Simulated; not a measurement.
# TaN (Fm-3m) under biaxial strain in the (001) plane, part 2 of 2

Aim: how do the optical modes of TaN (Fm-3m) shift and split under this strain?

DFT LDA, scalar-relativistic, plane waves, PAW; PAW set soft_1.

So far. Step 3 (Tight relaxation): The forces vanish by symmetry and the pressure is 0.000 GPa, within the tolerances set. The cell now holds 10.27 Å³/atom.

## (4) Modes at rest

The force constants come from the linear response of the density to a displacement.

The modes at rest are the reference of the series.

The input, input.yaml:

```yaml
crystal:
  lattice:
    - [0.0, 2.1738081265, 2.1738081265]
    - [2.1738081265, 0.0, 2.1738081265]
    - [2.1738081265, 2.1738081265, 0.0]
  atoms:
    - { symbol: "N", position: [0.0, 0.0, 0.0] }
    - { symbol: Ta, position: [0.5, 0.5, 0.5] }
kpoints:
  mp_grid: { grid: [16, 16, 16] }
hamiltonian:
  xc: lda
  pseudopotentials: { kind: paw, paw: { folder: soft_1 }, xc_functional: pbe }
scf:
  occupations: { method: methfessel_paxton, width: 0.2 }
output:
  eigenvalues: true
phonons:
  method: dfpt
```

Launch:

```sh
> dft run input.yaml --threads 4 --pin off --max-ram 10240MiB --backend cpu --events-out ev --progress --plain --runs-dir out
```

Numbers of over 12 decimals in the logs are rounded to 6 here.

The log of the run:

```text
[...]
Crystal: 2 atoms, lattice volume = 20.544 Å³
Basis set: ecut = 420 eV, 411 PW (Γ), exchange–correlation on 48×48×48 points (8 copies of the dense FFT grid, shifted against one another)
Bands: 13, of which v1, the nominal top of the filled ones, is band 9 counted from 1 (8 counted from 0)
Symmetry: 48 space group operations
k-points: 349 of 4096 (irreducible under 8 space group operations, time reversal used)
[...]
SCF iter   1: F=—  HF=-10059.593158 eV  |F-HF|=—  |Δ(HF+E_count)|=         —  Δρ=5.12e-2  dr2=5.55e-1  ethr=3.10e-3  ⟨swp⟩=5.0  Hψ=48301  notcnv=0
[...]
SCF iter   8: F=-10059.468552 eV  HF=-10059.468552 eV  |F-HF|=0.00e0  |Δ(HF+E_count)|=  2.91e-11  S|Δr|=    0.00e0  Δρ=7.52e-8  dr2=2.12e-13  ethr=1.00e-12  ⟨swp⟩=9.3  Hψ=26839  notcnv=0
SCF 1 converged in 8 iterations: F = -10059.468552 eV  dr2 = 2.12e-13
[...]
DFPT response loops at Γ: preconditioner auto → Kerker (q_TF=auto, 2.669 Å⁻¹) (partly filled bands, converged f_vac=0.000); β = 1.00, the filter's whole step (`scf.mixing.beta` (0.50) is not read by the response loops under this deck's `scf.mixing.preconditioner`; to damp them name `kerker` or `kerker_dos`, under which they read `scf.mixing.beta`, and type it under 1.00, their step now; both keys bind the ground state too); Broyden in place of MSR1
SCF converged after 8 iterations
[...]
Free energy (F): -10059.468552 eV
[...]
Internal energy: -10059.466226 eV  (E = F + TS)
E sigma→0 (E₀):  -10059.467970 eV
Entropy (-TS):   -0.002327 eV (-1.163 meV/atom)
Fermi energy:    22.001754 eV
[...]
--- Band table (eV; the first three rows and the last of 349) ---
  k-point 0: bands = [... 5 lower, 18.1227, 18.1227, 18.1227, 19.7984, 19.7984, 19.7984, 22.0405, 22.0405, ... 4 higher]
  k-point 1: bands = [... 5 lower, 17.6031, 17.7606, 17.7606, 19.9639, 19.9639, 20.0438, 22.4553, 22.4553, ... 4 higher]
  k-point 2: bands = [... 5 lower, 16.5542, 17.0193, 17.0193, 20.3465, 20.3465, 20.4097, 23.4576, 23.4576, ... 4 higher]
  k-point 348: bands = [... 5 lower, 14.3578, 15.1589, 15.1589, 21.8150, 21.8150, 25.7762, 26.4177, 26.7478, ... 4 higher]
--- Phonons (Γ-DFPT): 2 representative perturbations + reference, on 349 of 4096 k-points (Σ response iterations 6) ---
  k mesh reduced under 8 symmetry operations, with k and −k counted as one. Each operation leaves every solved perturbation unchanged. A smaller set is not used because it would not reduce the number of displacements times k-points to solve
  ASR residual: 2.085e-5 → 0.000e0 eV/Å²; symmetrization residual: 6.852e-7 eV/Å²
  ASR residual per site (eV/Å²): 1.13e-5 2.08e-5
  Γ frequencies (cm⁻¹): 0.00 0.00 0.00 421.40 421.40 421.40
  non-analytic LO–TO correction: not included (Born effective charges unavailable; polar crystals: no LO–TO splitting at Γ)
```

The job ended after 8.8 s (4 threads of Arm Neoverse V1, shared host; peak memory 0.57 GiB).

Numbers from this step:

- sum-rule residual before enforcement: 2.08e-5 eV/Å²
- point group: m-3m
- highest optical mode at the zone centre (no LO-TO term): 421.4 cm⁻¹
- lowest optical zone-centre mode: 421.4 cm⁻¹

Patterns of degenerate modes are one choice out of their space. Modes at Γ, with each element's share of the kinetic energy:

```tsv
mode	frequency (cm⁻¹)	symmetry	N %	Ta %
1	0.0	acoustic	7	93
2	0.0	acoustic	7	93
3	0.0	acoustic	7	93
4	421.4	T1u	93	7
5	421.4	T1u	93	7
6	421.4	T1u	93	7
```

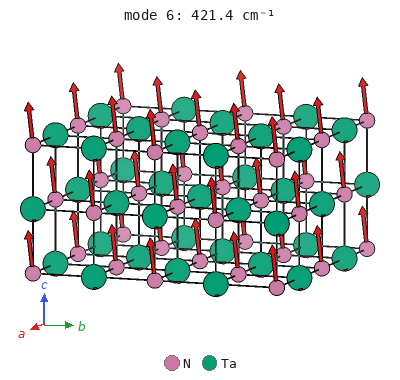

Displacement patterns of mode 6 at Γ; arrows are exaggerated. 2×2×1 conventional cells are drawn. Some periodic images of atoms are drawn too.

Before it was imposed, the acoustic sum rule was missed by 2.1e-5 eV/Å². Small misses are needed for a sound result but don't prove that mesh and cutoff are converged. The lowest optical mode is real, 421 cm⁻¹.

## (5) Relaxation of a member: biaxial strain of +4 % in the (001) plane

The cell takes a biaxial strain of +4 % in the (001) plane. The strained lengths are held, while the rest of the cell and the atoms relax.

input.yaml, the sections that differ from step 4:

```yaml
crystal:
  lattice:
    - [0.0, 2.2607604517, 2.1506436017]
    - [2.2607604517, 0.0, 2.1506436017]
    - [2.2607604517, 2.2607604517, 0.0]
  atoms:
    - { symbol: "N", position: [0.0, 0.0, 0.0] }
    - { symbol: Ta, position: [0.5, 0.5, 0.5] }
  conventional_axes: [[-1, 1, 1], [1, -1, 1], [1, 1, -1]]
output:
  forces: true
  stress: true
  eigenvalues: true
relax:
  adjacent_minimum: "off"
  f_tol: 0.001
  max_steps: 60
  cell: { stress_tol: 0.01, fix: [a, b, gamma] }
# kpoints, hamiltonian, scf: as in step 4
# phonons: removed
```

The log of the run:

```text
[...]
Crystal: 2 atoms, lattice volume = 21.984 Å³
Basis set: ecut = 420 eV, 427 PW (Γ)
Bands: 13, of which v1, the nominal top of the filled ones, is band 9 counted from 1 (8 counted from 0)
Symmetry: 16 space group operations
[...]
k-points: 349 of 4096
[...]
k-point 348: bands = [... 5 lower, 14.3891, 15.1962, 15.8150, 15.8150, 22.5300, 23.8810, 23.8810, 24.8606, ... 4 higher]
--- Relaxed structure (4 steps of the walk, 4 accepted, 2 SCFs on fresh bases) ---
[...]
cell:  # Å, volume = 21.9152 Å³
    - [0.0, 2.2607604517, 2.143909]
    - [2.2607604517, 0.0, 2.143909]
    - [2.2607604517, 2.2607604517, 0.0]
  atoms:
    - { symbol: N, position: [0, 0, 0] }
    - { symbol: Ta, position: [0.5, 0.5, 0.500000] }
[key lines of the parts left out:]
SCF converged after 4 iterations
Free energy (F): -10059.308737 eV
Fermi energy:    20.482930 eV
P = ⅓ Tr σ = -18.9180 GPa (-189.180 kbar)
```

Elapsed: 9.7 s, on 4 threads; peak memory 0.42 GiB.

Step by step:

```tsv
step	energy less that of the first step (eV)	largest force component (eV/Å)	pressure (GPa)	volume (Å³)
1	0.0000	0.0000	-20.07	21.98
2	-0.0007	0.0000	-18.84	21.91
3	-0.0007	0.0000	-18.92	21.92
4*	-0.0006	0.0000	-18.93	21.92
5	-0.0006	0.0000	-18.92	21.92
6*	-0.0006	0.0000	-18.92	21.92
```

Relaxation steps marked * repeat the geometry before them on a plane-wave basis chosen anew for their cell, so energy and pressure can jump there.

Forces are held to the 16 operations that the run works with; a distortion that breaks them can't arise in this run.

```tsv
conventional cell, symmetrised	before	after	change
a (Å)	3.197	3.197	+0.0 %
b (Å)	3.197	3.197	+0.0 %
c (Å)	4.301	4.288	-0.3 %
volume (Å³/atom)	10.99	10.96	-0.3 %
```

Final coordinates:

```xyz
2
Lattice="0.0000 2.2608 2.1439 2.2608 0.0000 2.1439 2.2608 2.2608 0.0000" Properties=species:S:1:pos:R:3 pbc="T T T"
N     0.0000    0.0000    0.0000
Ta    2.2608    2.2608    2.1439
```

This step gave:

| Property | Result |
| --- | --- |
| pressure | -18.92 GPa |
| volume per atom | 10.96 Å³ |

The forces vanish by symmetry.

## (6) Modes of this member: biaxial strain of +4 % in the (001) plane

The zone-centre modes follow for biaxial strain of +4 % in the (001) plane.

input.yaml, the sections that differ from step 5:

```yaml
crystal:
  lattice:
    - [0.0, 2.2607604517, 2.1439088205]
    - [2.2607604517, 0.0, 2.1439088205]
    - [2.2607604517, 2.2607604517, 0.0]
  atoms:
    - { symbol: "N", position: [0.0, 0.0, 0.0] }
    - { symbol: Ta, position: [0.5, 0.5, 0.5] }
output:
  eigenvalues: true
phonons:
  method: dfpt
# kpoints, hamiltonian, scf: as in step 5
# relax: removed
```

The log of the run:

```text
zone centre: on kpoints.mp_grid the ground state, and the responses unless they are solved on pairs of k-points, stand on 621 of the mesh's 4096 k-points, reduced under 8 symmetry operations, with k and −k counted as one. Each operation leaves every solved displacement unchanged or reverses it
[...]
Crystal: 2 atoms, lattice volume = 21.915 Å³
Basis set: ecut = 420 eV, 427 PW (Γ), exchange–correlation on 48×48×48 points (8 copies of the dense FFT grid, shifted against one another)
Bands: 13, of which v1, the nominal top of the filled ones, is band 9 counted from 1 (8 counted from 0)
Symmetry: 16 space group operations
k-points: 621 of 4096 (irreducible under 8 space group operations)
[...]
SCF iter   1: F=—  HF=-10059.409158 eV  |F-HF|=—  |Δ(HF+E_count)|=         —  Δρ=4.63e-2  dr2=4.51e-1  ethr=3.10e-3  ⟨swp⟩=5.0  Hψ=86438  notcnv=0
[...]
SCF iter   8: F=-10059.308737 eV  HF=-10059.308737 eV  |F-HF|=5.46e-12  |Δ(HF+E_count)|=  9.09e-12  S|Δr|=    0.00e0  Δρ=7.31e-8  dr2=5.36e-13  ethr=1.00e-12  ⟨swp⟩=9.2  Hψ=47782  notcnv=0
SCF 1 converged in 8 iterations: F = -10059.308737 eV  dr2 = 5.36e-13
[...]
SCF converged after 8 iterations
[...]
Free energy (F): -10059.308737 eV
[...]
Internal energy: -10059.308888 eV  (E = F + TS)
E sigma→0 (E₀):  -10059.308775 eV
Entropy (-TS):   0.000151 eV (0.076 meV/atom)
Fermi energy:    20.482930 eV
[...]
--- Band table (eV; the first three rows and the last of 621) ---
  k-point 0: bands = [... 5 lower, 16.7239, 16.7239, 16.9530, 18.2871, 18.2871, 18.8959, 20.1581, 20.2756, ... 4 higher]
  k-point 1: bands = [... 5 lower, 16.2539, 16.3788, 16.5913, 18.4684, 18.5168, 19.0139, 20.5264, 20.6662, ... 4 higher]
  k-point 2: bands = [... 5 lower, 15.2646, 15.6901, 15.8794, 18.8646, 18.9015, 19.2564, 21.4213, 21.5933, ... 4 higher]
  k-point 620: bands = [... 5 lower, 14.3891, 15.1962, 15.8150, 15.8150, 22.5300, 23.8810, 23.8810, 24.8606, ... 4 higher]
[...]
ASR residual: 4.927e-5 → 0.000e0 eV/Å²; symmetrization residual: 1.238e-6 eV/Å²
  ASR residual per site (eV/Å²): 9.82e-6 4.93e-5
  Γ frequencies (cm⁻¹): 0.00 0.00 0.00 253.80 253.80 466.92
[...]
```

Run time: 21 s. Hardware: 4 threads; peak memory 0.81 GiB; 77 s of CPU time.

Numbers from this step:

```yaml
sum_rule_residual_before_enforcement: 4.93e-5 eV/Å²
point_group: 4/mmm
highest_optical_mode_at_the_zone_centre_no_lo_to_term: 466.9 cm⁻¹
lowest_optical_zone_centre_mode: 253.8 cm⁻¹
```

Patterns of degenerate modes are one choice out of their space. The modes at Γ (shares of kinetic energy by element, %):

```tsv
mode	frequency (cm⁻¹)	symmetry	N %	Ta %
1	0.0	acoustic	7	93
2	0.0	acoustic	7	93
3	0.0	acoustic	7	93
4	253.8	Eu	93	7
5	253.8	Eu	93	7
6	466.9	A2u	93	7
```

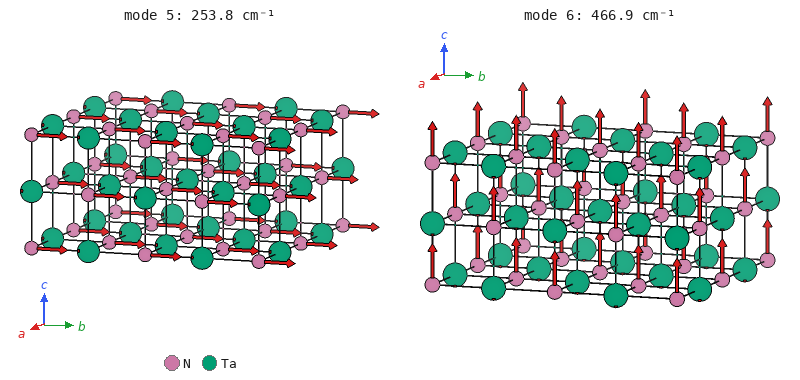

Displacement patterns of modes 5 and 6 at Γ; arrows are exaggerated. 2×2×1 conventional cells are drawn. Some periodic images of atoms are drawn too.

The lowest optical mode is real, 254 cm⁻¹, and the highest lies at 466.9 cm⁻¹.

Between step 4 and this run (strain 4 %) the value for the highest optical mode at the zone centre (no LO-TO term) moves from 421 cm⁻¹ to 467 cm⁻¹ (+11 %).

## (7) Relaxation of a member: biaxial strain of -4 % in the (001) plane

The cell takes a biaxial strain of -4 % in the (001) plane. The strained lengths are held, while the rest of the cell and the atoms relax.

input.yaml, the sections that differ from step 6:

```yaml
crystal:
  lattice:
    - [0.0, 2.0868558014, 2.2035994801]
    - [2.0868558014, 0.0, 2.2035994801]
    - [2.0868558014, 2.0868558014, 0.0]
  atoms:
    - { symbol: "N", position: [0.0, 0.0, 0.0] }
    - { symbol: Ta, position: [0.5, 0.5, 0.5] }
  conventional_axes: [[-1, 1, 1], [1, -1, 1], [1, 1, -1]]
output:
  forces: true
  stress: true
  eigenvalues: true
relax:
  adjacent_minimum: "off"
  f_tol: 0.001
  max_steps: 60
  cell: { stress_tol: 0.01, fix: [a, b, gamma] }
# kpoints, hamiltonian, scf: as in step 6
# phonons: removed
```

The log of the run:

```text
[...]
Crystal: 2 atoms, lattice volume = 19.193 Å³
Basis set: ecut = 420 eV, 371 PW (Γ)
Bands: 13, of which v1, the nominal top of the filled ones, is band 9 counted from 1 (8 counted from 0)
Symmetry: 16 space group operations
[...]
k-points: 349 of 4096
[...]
k-point 348: bands = [... 5 lower, 16.3341, 17.4366, 18.9370, 18.9370, 25.9078, 27.6087, 27.6087, 29.0083, ... 4 higher]
--- Relaxed structure (5 steps of the walk, 5 accepted, 2 SCFs on fresh bases) ---
[...]
cell:  # Å, volume = 19.3228 Å³
    - [0.0, 2.0868558014, 2.218478]
    - [2.0868558014, 0, 2.218478]
    - [2.0868558014, 2.0868558014, 0]
  atoms:
    - { symbol: N, position: [0, 0, 0] }
    - { symbol: Ta, position: [0.500000, 0.500000, 0.5] }
[key lines of the parts left out:]
SCF converged after 4 iterations
Free energy (F): -10059.253983 eV
Fermi energy:    23.474033 eV
P = ⅓ Tr σ = 30.3227 GPa (303.227 kbar)
```

Wall time 11 s (4 threads); peak memory 0.42 GiB.

Step by step:

```tsv
step	energy less that of the first step (eV)	largest force component (eV/Å)	pressure (GPa)	volume (Å³)
1	0.0000	0.0000	32.89	19.19
2	-0.0014	0.0000	30.80	19.30
3	-0.0014	0.0000	30.34	19.32
4	-0.0014	0.0000	30.32	19.32
5*	-0.0017	0.0000	30.35	19.32
6	-0.0017	0.0000	30.32	19.32
7*	-0.0017	0.0000	30.32	19.32
```

Relaxation steps marked * repeat the geometry before them on a plane-wave basis chosen anew for their cell, so energy and pressure can jump there.

Forces are held to the 16 operations that the run works with; a distortion that breaks them can't arise in this run.

```tsv
conventional cell, symmetrised	before	after	change
a (Å)	2.951	2.951	-0.0 %
b (Å)	2.951	2.951	-0.0 %
c (Å)	4.407	4.437	+0.7 %
volume (Å³/atom)	9.60	9.66	+0.7 %
```

The relaxed structure:

```xyz
2
Lattice="0.0000 2.0869 2.2185 2.0869 0.0000 2.2185 2.0869 2.0869 0.0000" Properties=species:S:1:pos:R:3 pbc="T T T"
N     0.0000    0.0000    0.0000
Ta    2.0869    2.0869    2.2185
```

Numbers from this step:

- pressure: 30.32 GPa
- volume per atom: 9.661 Å³

The forces vanish by symmetry.

## (8) Zone-centre modes of the member: biaxial strain of -4 % in the (001) plane

The zone-centre modes follow for biaxial strain of -4 % in the (001) plane.

input.yaml, the sections that differ from step 7:

```yaml
crystal:
  lattice:
    - [0.0, 2.0868558014, 2.2184783862]
    - [2.0868558014, 0.0, 2.2184783862]
    - [2.0868558014, 2.0868558014, 0.0]
  atoms:
    - { symbol: "N", position: [0.0, 0.0, 0.0] }
    - { symbol: Ta, position: [0.5, 0.5, 0.5] }
output:
  eigenvalues: true
phonons:
  method: dfpt
# kpoints, hamiltonian, scf: as in step 7
# relax: removed
```

The log of the run:

```text
[...]
Crystal: 2 atoms, lattice volume = 19.323 Å³
Basis set: ecut = 420 eV, 371 PW (Γ), exchange–correlation on 48×48×48 points (8 copies of the dense FFT grid, shifted against one another)
Bands: 13, of which v1, the nominal top of the filled ones, is band 9 counted from 1 (8 counted from 0)
Symmetry: 16 space group operations
k-points: 621 of 4096 (irreducible under 8 space group operations)
[...]
k-point 2: bands = [... 5 lower, 17.7427, 18.1549, 18.3665, 21.4192, 21.9347, 21.9403, 24.1250, 25.6429, ... 4 higher]
  k-point 620: bands = [... 5 lower, 16.3341, 17.4366, 18.9370, 18.9370, 25.9078, 27.6087, 27.6087, 29.0083, ... 4 higher]
[...]
ASR residual: 5.275e-5 → 0.000e0 eV/Å²; symmetrization residual: 1.500e-6 eV/Å²
  ASR residual per site (eV/Å²): 5.28e-5 3.60e-5
  Γ frequencies (cm⁻¹): 0.00 0.00 0.00 349.87 590.33 590.33
[...]
[key lines of the parts left out:]
SCF converged after 8 iterations
Free energy (F): -10059.253984 eV
Fermi energy:    23.474033 eV
```

Run time: 19 s. Hardware: 4 threads; peak memory 0.76 GiB.

This step gave:

| Item | Value |
| --- | --- |
| sum-rule residual before enforcement | 5.28e-5 eV/Å² |
| highest optical mode at the zone centre (no LO-TO term) | 590.3 cm⁻¹ |
| lowest optical zone-centre mode | 349.9 cm⁻¹ |

Patterns of degenerate modes are one choice out of their space. The modes at Γ (shares of kinetic energy by element, %):

```tsv
mode	frequency (cm⁻¹)	symmetry	N %	Ta %
1	0.0	acoustic	7	93
2	0.0	acoustic	7	93
3	0.0	acoustic	7	93
4	349.9	A2u	93	7
5	590.3	Eu	93	7
6	590.3	Eu	93	7
```

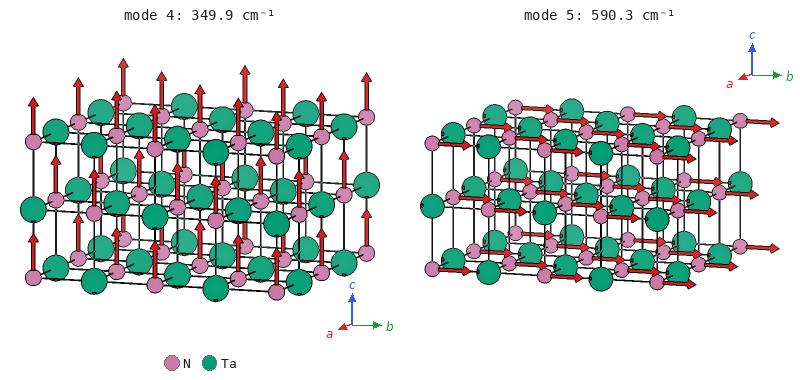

Displacement patterns of modes 4 and 5 at Γ; arrows are exaggerated. 2×2×1 conventional cells are drawn. Some periodic images of atoms are drawn too.

The lowest optical mode is real, 350 cm⁻¹, and the highest lies at 590.3 cm⁻¹.

Between step 4 and this run (strain -4 %) the value for the highest optical mode at the zone centre (no LO-TO term) moves from 421 cm⁻¹ to 590 cm⁻¹ (+40 %).

## (9) All members side by side

The members are set side by side, also those not shown above.

Stress is positive in compression; energies are extrapolated to zero smearing, and E0 is that at rest; the edges not held and the atoms are relaxed in each cell; all runs use 16×16×16 k points and Methfessel-Paxton smearing of 0.2 eV. State of the crystal along the series:

```tsv
strain (%)	in-plane stress (GPa)	free strain along [001] (%)	E - E0 (meV/atom)
-4	45.48	2.055	106.9
-3	32.54	1.371	57.98
-2	20.52	0.8492	24.75
-1	9.558	0.4229	5.881
0	-4.76e-4	0	0
1	-8.268	-0.4298	5.312
2	-15.86	-0.7769	20.81
3	-22.68	-1.066	45.97
4	-28.38	-1.375	79.6
```

Optical modes are counted from below at rest and tracked from member to member by their patterns, and modes that stay within 0.3 cm⁻¹ of each other stand once; labels, where given, are those at rest; the edges not held and the atoms are relaxed in each cell; all runs use 16×16×16 k points and Methfessel-Paxton smearing of 0.2 eV. Optical modes along the series:

```tsv
strain (%)	optical mode 1 T1u, doublet (cm⁻¹)	optical mode 2 T1u, singlet (cm⁻¹)
-4	590.3	349.9
-3	547.1	362.1
-2	502.9	380.8
-1	461.3	402.6
0	421.4	421.4
1	382.8	436.4
2	341.9	448.8
3	297.9	459.1
4	253.8	466.9
```

Value and slope at zero strain of a cubic (a lower polynomial where under five rows exist) through the rows within 2 % of rest. Slopes at rest:

```tsv
mode	frequency (cm⁻¹)	shift per percent of strain (cm⁻¹)	shift per GPa of compressive stress (cm⁻¹)
optical mode 1 T1u, doublet	421.7	-38.89	4.39
optical mode 2 T1u, singlet	421.2	16.83	-1.9
```

## (10) What came out

| Quantity | Value |
| --- | --- |
| members | 9 |
| highest optical mode at the zone centre (no LO-TO term), at rest | 421.4 cm⁻¹ |
| biaxial modulus in the (001) plane | 885 GPa |
| optical mode 1 T1u, doublet, shift per percent | -38.89 cm⁻¹ |
| optical mode 2 T1u, singlet, shift per percent | 16.83 cm⁻¹ |

In words: The stress changes by 8.85 GPa for each percent, a biaxial modulus of 885 GPa in the (001) plane. For each percent the free edge responds with -0.43 %. The strain lowers the symmetry: the level at 421.4 cm⁻¹ splits, into 590.3 and 349.9 cm⁻¹ at -4 %. Within 2 % of rest optical mode 2 T1u, singlet bends away from a straight line, so a single slope holds only near rest. The fastest shift in the table of slopes is -38.9 cm⁻¹ for each percent (optical mode 1 T1u, doublet), or 4.4 cm⁻¹ for each GPa of compressive stress. For small strain, the measured shift of a line that Raman or infrared light can see, divided by its slope, estimates the stress, if the state of stress is of this kind. These are harmonic frequencies at zero temperature: anharmonic shifts, linewidths and thermal expansion are left out. Spin-orbit coupling is left out, which can matter for the heavy elements here. With no gap, or one that is small against the smearing, the frequencies hang on the k mesh and the smearing, most of all near Kohn anomalies. The PAW files were made for PBE; the program adapts parts of them to the functional of the run, but their partial waves stay those of PBE, an approximation that was not tested in this session. Only the zone centre was solved, so an instability at another wavevector cannot show here.

[Logs are printed without paths, hosts, clocks, repeated set-up lines and the standing remarks that a program may print on its own settings, such as how far it seeks lower states.]

[Hosts, paths, dates, database ids (printed as entryN), source tags and the programs' standing remarks are cut or masked in the printed files.]
